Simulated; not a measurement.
# Geometry relaxation of CH6AlN

- system: CH6AlN
- method: RKS PBE0-D4/def2-TZVP

Figures and captions count atoms from 1; the log counts them from 0 in places.

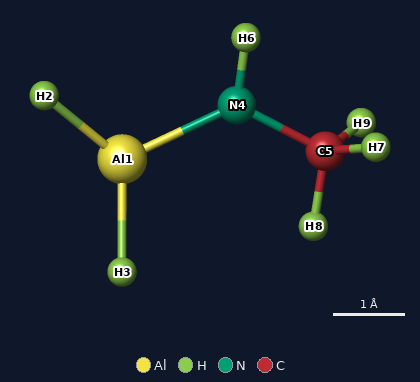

**Figure 1.** The starting structure (ball-and-stick view, seen at a tilt; atoms are numbered from 1 in the order of the input). Sticks mark near contacts.

Input file
```yaml
crystal:
  periodic: [false, false, false]
  atoms:
    - {symbol: Al, position_ang: [0.359482, 0.422342, 1.028999]}
    - {symbol: H, position_ang: [0.965355, 1.796728, 1.591130]}
    - {symbol: H, position_ang: [-0.028740, -0.781956, 2.015996]}
    - {symbol: N, position_ang: [0.962881, -0.067274, -0.595631]}
    - {symbol: C, position_ang: [0.884269, -1.372457, -1.207256]}
    - {symbol: H, position_ang: [1.565571, 0.553660, -1.113364]}
    - {symbol: H, position_ang: [1.867863, -1.837153, -1.361416]}
    - {symbol: H, position_ang: [0.319636, -2.051267, -0.560316]}
    - {symbol: H, position_ang: [0.375735, -1.365436, -2.183001]}
basis:
  gaussian: {orbitals: def2-TZVP}
hamiltonian: {xc: pbe0, dispersion: d4}
relax: {f_tol: 0.005, max_steps: 200}
```

Run on 4 threads of Intel Xeon @ 2.50GHz, 180 GiB of memory available, shared host.

Command:
```bash
dft run in.yaml --threads 4 --pin off --events-out ev --progress --plain --max-ram 9574MiB
```

What the program printed
```
Functional definition: PBE0
  name "PBE0"
  cite "Adamo & Barone, J. Chem. Phys. 110, 6158 (1999) doi:10.1063/1.478522"
  cite "Perdew, Burke & Ernzerhof, Phys. Rev. Lett. 77, 3865 (1996) doi:10.1103/PhysRevLett.77.3865"
  parent pbe
  parameter a = 0.25
  parameter kappa = 0.804
  parameter beta = 0.06672455060314922
  exchange = (1 - a)*pbe_x(kappa = kappa, mu = beta*pi^2/3) + a*exact_x
  correlation = pbe_c(beta = beta)
878 factors; their error is unknown
mean field evaluation 1: about -9208.4970 eV, gradient 6.2e1 eV
mean field evaluation 2: about -9179.0133 eV, gradient 1.1e2 eV
mean field evaluation 4: about -9216.6158 eV, gradient 7.5e0 eV
mean field evaluation 8: about -9216.7383 eV, gradient 2.8e-1 eV
mean field evaluation 16: about -9216.7472 eV, gradient 5.3e-5 eV
mean field -9216.74715706 eV, -338.7092106864 hartree, gradient 5.3e-5 eV, S^2 0.000000; 0 other end points of the search recorded, 0 dependent functions left out
the calculation of the forces begins
reference -9216.74719127 eV, -338.7092119436 hartree; 16, 16 occupied and 119, 119 virtual orbitals, 878 factors
relax step   1: F+E_penalty+E_count = -9216.85511371 eV  Δ(F+E_penalty+E_count) = +0.000e0 eV  max|allowed force component| = 1.320e0 eV/Å  Δτ_max = 0.0000 Å  (26 SCF iters, accepted)
these checks for a lower state are left out or cut short: starts, cluster_reference, orbital_swaps, neighbouring_geometries, increment
878 factors; their error is unknown
mean field -9216.92317494 eV, -338.7156792242 hartree, gradient 1.1e-5 eV, S^2 0.000000; 0 other end points of the search recorded, 0 dependent functions left out
the calculation of the forces begins
reference -9216.92320922 eV, -338.7156804840 hartree; 16, 16 occupied and 119, 119 virtual orbitals, 878 factors
relax step   2: F+E_penalty+E_count = -9217.03101606 eV  Δ(F+E_penalty+E_count) = -1.759e-1 eV  max|allowed force component| = 5.444e-1 eV/Å  Δτ_max = 0.1950 Å  (29 SCF iters, accepted)
these checks for a lower state are left out or cut short: starts, cluster_reference, orbital_swaps, neighbouring_geometries, increment
878 factors; their error is unknown
mean field -9216.91606371 eV, -338.7154178912 hartree, gradient 2.7e-5 eV, S^2 0.000000; 0 other end points of the search recorded, 0 dependent functions left out
the calculation of the forces begins
reference -9216.91609788 eV, -338.7154191470 hartree; 16, 16 occupied and 119, 119 virtual orbitals, 878 factors
relax step   3: F+E_penalty+E_count = -9217.02379958 eV  Δ(F+E_penalty+E_count) = +7.216e-3 eV  max|allowed force component| = 1.041e0 eV/Å  Δτ_max = 0.0291 Å  (29 SCF iters, rejected (line search))
these checks for a lower state are left out or cut short: starts, cluster_reference, orbital_swaps, neighbouring_geometries, increment
878 factors; their error is unknown
mean field evaluation 32: about -9216.9268 eV, gradient 9.8e-1 eV
mean field -9216.93721316 eV, -338.7161951192 hartree, gradient 2.6e-5 eV, S^2 0.000000; 0 other end points of the search recorded, 0 dependent functions left out
the calculation of the forces begins
reference -9216.93724743 eV, -338.7161963787 hartree; 16, 16 occupied and 119, 119 virtual orbitals, 878 factors
relax step   4: F+E_penalty+E_count = -9217.04519582 eV  Δ(F+E_penalty+E_count) = -1.418e-2 eV  max|allowed force component| = 2.782e-1 eV/Å  Δτ_max = 0.0143 Å  (29 SCF iters, accepted)
these checks for a lower state are left out or cut short: starts, cluster_reference, orbital_swaps, neighbouring_geometries, increment
878 factors; their error is unknown
mean field -9216.95370983 eV, -338.7168013606 hartree, gradient 2.6e-5 eV, S^2 0.000000; 0 other end points of the search recorded, 0 dependent functions left out
the calculation of the forces begins
reference -9216.95374418 eV, -338.7168026229 hartree; 16, 16 occupied and 119, 119 virtual orbitals, 878 factors
relax step   5: F+E_penalty+E_count = -9217.06190994 eV  Δ(F+E_penalty+E_count) = -1.671e-2 eV  max|allowed force component| = 1.560e-1 eV/Å  Δτ_max = 0.0728 Å  (28 SCF iters, accepted)
these checks for a lower state are left out or cut short: starts, cluster_reference, orbital_swaps, neighbouring_geometries, increment
878 factors; their error is unknown
mean field -9216.95463460 eV, -338.7168353453 hartree, gradient 2.6e-5 eV, S^2 0.000000; 0 other end points of the search recorded, 0 dependent functions left out
the calculation of the forces begins
reference -9216.95466897 eV, -338.7168366084 hartree; 16, 16 occupied and 119, 119 virtual orbitals, 878 factors
relax step   6: F+E_penalty+E_count = -9217.06278917 eV  Δ(F+E_penalty+E_count) = -8.792e-4 eV  max|allowed force component| = 3.655e-2 eV/Å  Δτ_max = 0.0224 Å  (29 SCF iters, accepted)
these checks for a lower state are left out or cut short: starts, cluster_reference, orbital_swaps, neighbouring_geometries, increment
878 factors; their error is unknown
mean field -9216.95478652 eV, -338.7168409283 hartree, gradient 2.6e-5 eV, S^2 0.000000; 0 other end points of the search recorded, 0 dependent functions left out
the calculation of the forces begins
reference -9216.95482089 eV, -338.7168421913 hartree; 16, 16 occupied and 119, 119 virtual orbitals, 878 factors
relax step   7: F+E_penalty+E_count = -9217.06293858 eV  Δ(F+E_penalty+E_count) = -1.494e-4 eV  max|allowed force component| = 5.111e-3 eV/Å  Δτ_max = 0.0099 Å  (30 SCF iters, accepted)
these checks for a lower state are left out or cut short: starts, cluster_reference, orbital_swaps, neighbouring_geometries, increment
878 factors; their error is unknown
mean field evaluation 64: about -9216.9548 eV, gradient 3.6e-3 eV
mean field -9216.95479746 eV, -338.7168413304 hartree, gradient 2.6e-5 eV, S^2 0.000000; 0 other end points of the search recorded, 0 dependent functions left out
the calculation of the forces begins
reference -9216.95483183 eV, -338.7168425934 hartree; 16, 16 occupied and 119, 119 virtual orbitals, 878 factors
relax step   8: F+E_penalty+E_count = -9217.06295010 eV  Δ(F+E_penalty+E_count) = -1.152e-5 eV  max|allowed force component| = 4.706e-4 eV/Å  Δτ_max = 0.0035 Å  (30 SCF iters, accepted)
```

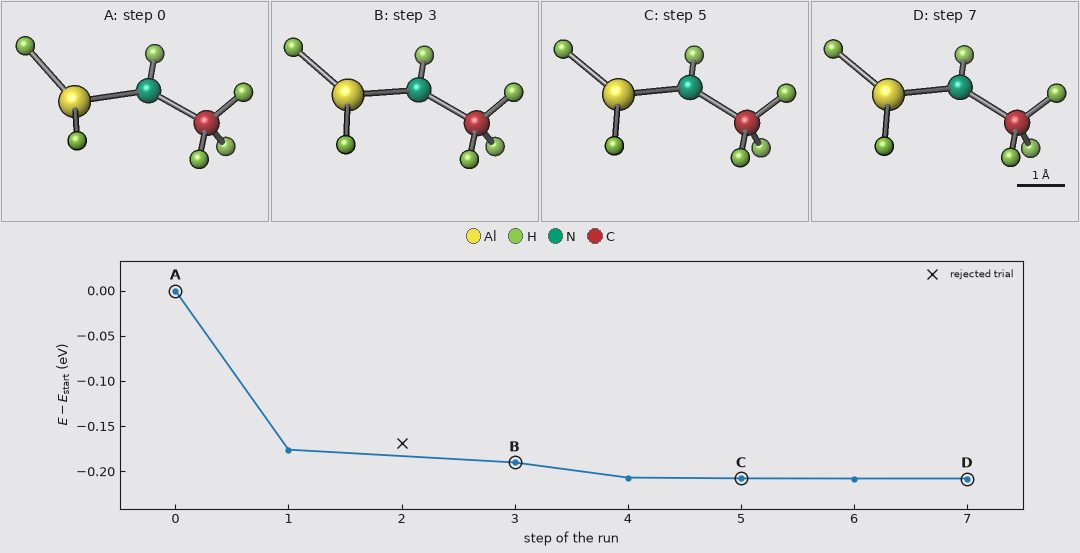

**Figure 2.** Frames of the relaxation (ball-and-stick view, seen at a tilt) above the curves, on which the letters mark them (the first geometry is step 0 here and step 1 in the log).

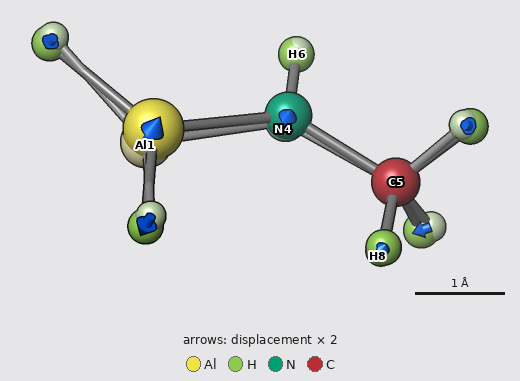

**Figure 3.** Start (faint) and end (solid) with the displacements as blue arrows, magnified 2 times (ball-and-stick view, seen at a tilt). The two geometries are laid on each other by the best rigid fit. After 7 geometry steps the energy has fallen by 0.208 eV. The largest force component goes from 1.3 to 0.00047 eV/Å. The line search rejected the trial step at point 2 (counted from 0) and went back. Al1 moves most after the best rigid fit: 0.21 Å. Largest moves by element: Al 0.21 Å, H 0.17 Å, N 0.12 Å, C 0.02 Å. Among the contacts that change: Al1–N4 1.801 → 1.768 Å, Al1–H2 1.604 → 1.584 Å. Among the angles that change: H2–Al1–H3 121.3° → 125.0°, H2–Al1–N4 115.0° → 117.5°. (Atoms are counted from 1 in the order of the input.)

```
878 factors; their error is unknown
mean field -9216.95479746 eV, -338.7168413304 hartree, gradient 2.6e-5 eV, S^2 0.000000; 1 other end points of the search recorded, 0 dependent functions left out
the calculation of the forces begins
reference -9216.95483183 eV, -338.7168425934 hartree; 16, 16 occupied and 119, 119 virtual orbitals, 878 factors
Total energy: -9217.06298446 eV, -338.7208171293 hartree
Atom 0 at     0.554306     0.359478     1.087438 Å, force    -0.000236     0.000109     0.000471 eV/Å
Atom 1 at     0.868772     1.840639     1.552336 Å, force    -0.000045    -0.000376    -0.000031 eV/Å
Atom 2 at    -0.179603    -0.733404     1.969096 Å, force    -0.000246     0.000226    -0.000078 eV/Å
Atom 3 at     1.060963    -0.110234    -0.539542 Å, force     0.000243     0.000094    -0.000342 eV/Å
Atom 4 at     0.897412    -1.386408    -1.201672 Å, force    -0.000044     0.000213     0.000103 eV/Å
Atom 5 at     1.531697     0.562167    -1.127312 Å, force     0.000325    -0.000094    -0.000280 eV/Å
Atom 6 at     1.857412    -1.842397    -1.471692 Å, force    -0.000149     0.000253    -0.000426 eV/Å
Atom 7 at     0.383115    -2.084867    -0.537024 Å, force     0.000201    -0.000397     0.000322 eV/Å
Atom 8 at     0.297977    -1.307786    -2.116487 Å, force    -0.000049    -0.000028     0.000261 eV/Å
Dipole moment:     0.082640    -0.047883    -0.241180 e Å
```

Trajectory as extended XYZ (Å, eV, eV/Å), 8 frames, from step=1 to step=8
```
9
Properties=species:S:1:pos:R:3:forces:R:3 step=1 energy=-9216.85511
Al    0.3595    0.4223    1.0290    1.3198  -0.4672  -0.1005
H     0.9654    1.7967    1.5911   -0.4416  -0.0053  -0.1884
H    -0.0287   -0.7820    2.0160   -0.3874   0.2448  -0.2591
N     0.9629   -0.0673   -0.5956   -0.2161   0.1045   0.6219
C     0.8843   -1.3725   -1.2073   -0.1834  -0.2222  -0.1151
H     1.5656    0.5537   -1.1134   -0.1320   0.1424  -0.0632
H     1.8679   -1.8372   -1.3614   -0.0018   0.1187   0.0465
H     0.3196   -2.0513   -0.5603    0.0099   0.0291  -0.0220
H     0.3757   -1.3654   -2.1830    0.0326   0.0553   0.0799
9
Properties=species:S:1:pos:R:3:forces:R:3 step=2 energy=-9217.03102
Al    0.5365    0.3675    1.0896    0.1740  -0.1332  -0.2484
H     0.9143    1.8505    1.5763   -0.1263  -0.2624  -0.0829
H    -0.1257   -0.7843    2.0004    0.0785   0.2844  -0.2048
N     0.9784   -0.0762   -0.5899    0.0110   0.1798   0.5444
C     0.8811   -1.3774   -1.2090    0.0493  -0.1656  -0.0396
H     1.5296    0.5661   -1.1433   -0.1375   0.0038   0.0118
H     1.8672   -1.8327   -1.3694   -0.0261  -0.0065  -0.0279
H     0.3227   -2.0578   -0.5599   -0.0156   0.0279  -0.0205
H     0.3679   -1.3585   -2.1798   -0.0073   0.0718   0.0677
9
Properties=species:S:1:pos:R:3:forces:R:3 step=3 energy=-9217.02380 accepted=F
Al    0.5412    0.3734    1.0958    0.1722  -0.0738  -0.2572
H     0.9052    1.8465    1.5892   -0.0915  -0.1409  -0.0324
H    -0.1282   -0.7736    1.9816    0.0166   0.1538  -0.0928
N     0.9929   -0.0554   -0.5757   -0.1381  -1.0406  -0.0461
C     0.8825   -1.3930   -1.2110    0.1601   0.8058   0.3224
H     1.5264    0.5760   -1.1512   -0.0346   0.1055  -0.0489
H     1.8662   -1.8480   -1.3811   -0.0306   0.0670   0.0023
H     0.3278   -2.0674   -0.5588   -0.0606   0.0194   0.0799
H     0.3579   -1.3613   -2.1737    0.0063   0.1038   0.0730
9
Properties=species:S:1:pos:R:3:forces:R:3 step=4 energy=-9217.04520
Al    0.5437    0.3642    1.0888    0.1228  -0.0724  -0.1695
H     0.9078    1.8408    1.5736   -0.0834  -0.1470  -0.0464
H    -0.1249   -0.7732    1.9915    0.0291   0.1638  -0.1166
N     0.9849   -0.0767   -0.5810    0.0269  -0.0339   0.2782
C     0.8828   -1.3802   -1.2072    0.0456   0.0127   0.0243
H     1.5217    0.5681   -1.1440   -0.1025   0.0275   0.0036
H     1.8674   -1.8350   -1.3716   -0.0135  -0.0189  -0.0258
H     0.3219   -2.0582   -0.5595   -0.0171   0.0009  -0.0019
H     0.3667   -1.3526   -2.1754   -0.0079   0.0672   0.0541
9
Properties=species:S:1:pos:R:3:forces:R:3 step=5 energy=-9217.06191
Al    0.5586    0.3603    1.0852   -0.0020  -0.0234   0.0026
H     0.8819    1.8359    1.5622   -0.0071   0.0011  -0.0108
H    -0.1649   -0.7414    1.9653   -0.0008   0.0080   0.0022
N     1.0456   -0.1028   -0.5504   -0.0543  -0.0581   0.1560
C     0.8966   -1.3874   -1.1997   -0.0011   0.0411  -0.0365
H     1.5082    0.5734   -1.1358    0.0605   0.0396  -0.1033
H     1.8618   -1.8497   -1.4380    0.0054  -0.0037  -0.0079
H     0.3608   -2.0768   -0.5424    0.0062   0.0155   0.0036
H     0.3235   -1.3143   -2.1313   -0.0067  -0.0202  -0.0059
9
Properties=species:S:1:pos:R:3:forces:R:3 step=6 energy=-9217.06279
Al    0.5563    0.3585    1.0883   -0.0023   0.0049   0.0059
H     0.8668    1.8406    1.5527    0.0013   0.0001  -0.0007
H    -0.1699   -0.7367    1.9732   -0.0022  -0.0017  -0.0011
N     1.0578   -0.1090   -0.5406    0.0089   0.0025  -0.0365
C     0.8970   -1.3853   -1.2029   -0.0080  -0.0279   0.0310
H     1.5262    0.5628   -1.1306    0.0040   0.0170   0.0085
H     1.8580   -1.8474   -1.4599   -0.0055   0.0084  -0.0035
H     0.3722   -2.0783   -0.5406    0.0008  -0.0143  -0.0108
H     0.3077   -1.3082   -2.1245    0.0030   0.0112   0.0073
9
Properties=species:S:1:pos:R:3:forces:R:3 step=7 energy=-9217.06294
Al    0.5547    0.3589    1.0876    0.0004   0.0034   0.0012
H     0.8686    1.8405    1.5517   -0.0002  -0.0004   0.0004
H    -0.1772   -0.7340    1.9709   -0.0005  -0.0006  -0.0013
N     1.0600   -0.1099   -0.5400    0.0002   0.0010   0.0002
C     0.8972   -1.3864   -1.2018    0.0025   0.0037  -0.0015
H     1.5302    0.5631   -1.1278   -0.0018  -0.0051   0.0014
H     1.8576   -1.8435   -1.4684   -0.0002  -0.0006  -0.0021
H     0.3801   -2.0839   -0.5385    0.0000  -0.0006   0.0017
H     0.3008   -1.3076   -2.1185   -0.0004  -0.0007  -0.0001
9
Properties=species:S:1:pos:R:3:forces:R:3 step=8 energy=-9217.06295
Al    0.5543    0.3595    1.0874   -0.0002   0.0001   0.0005
H     0.8688    1.8406    1.5523    0.0000  -0.0004   0.0000
H    -0.1796   -0.7334    1.9691   -0.0002   0.0002  -0.0001
N     1.0610   -0.1102   -0.5395    0.0002   0.0001  -0.0003
C     0.8974   -1.3864   -1.2017    0.0000   0.0002   0.0001
H     1.5317    0.5622   -1.1273    0.0003  -0.0001  -0.0003
H     1.8574   -1.8424   -1.4717   -0.0001   0.0003  -0.0004
H     0.3831   -2.0849   -0.5370    0.0002  -0.0004   0.0003
H     0.2980   -1.3078   -2.1165    0.0000   0.0000   0.0003
```

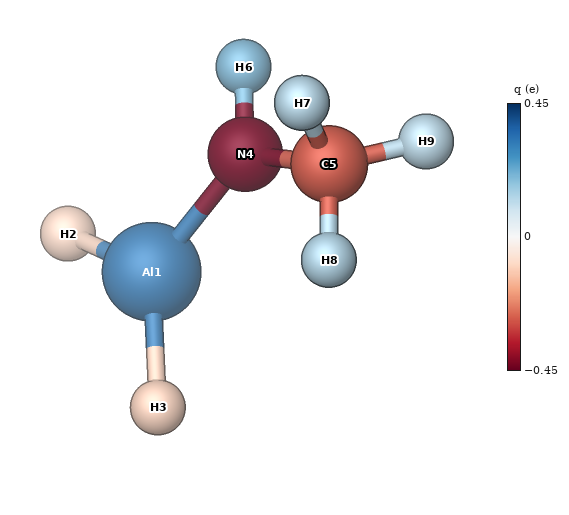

**Figure 4.** Mulliken charges, as the colour of each atom (ball-and-stick view, seen at a tilt; atoms are numbered from 1 in the order of the input; Mulliken charges depend strongly on the basis). By element: Al +0.33, H −0.11 to +0.21, N −0.43 and C −0.27 e.

Results in brief

| quantity | value |
| --- | --- |
| outcome | converged |
| total energy | −9217.0630 eV |
| mean-field energy | −9216.9548 eV |
| dispersion energy | −0.1082 eV |
| SCF solution under orbital rotations | stable |
| largest force (length of the vector) at the end | 0.001 eV/Å |
| dipole moment | 1.25 D |
| wall time | 31 s (CPU time 84 s) |
| peak memory | 0.51 GiB |
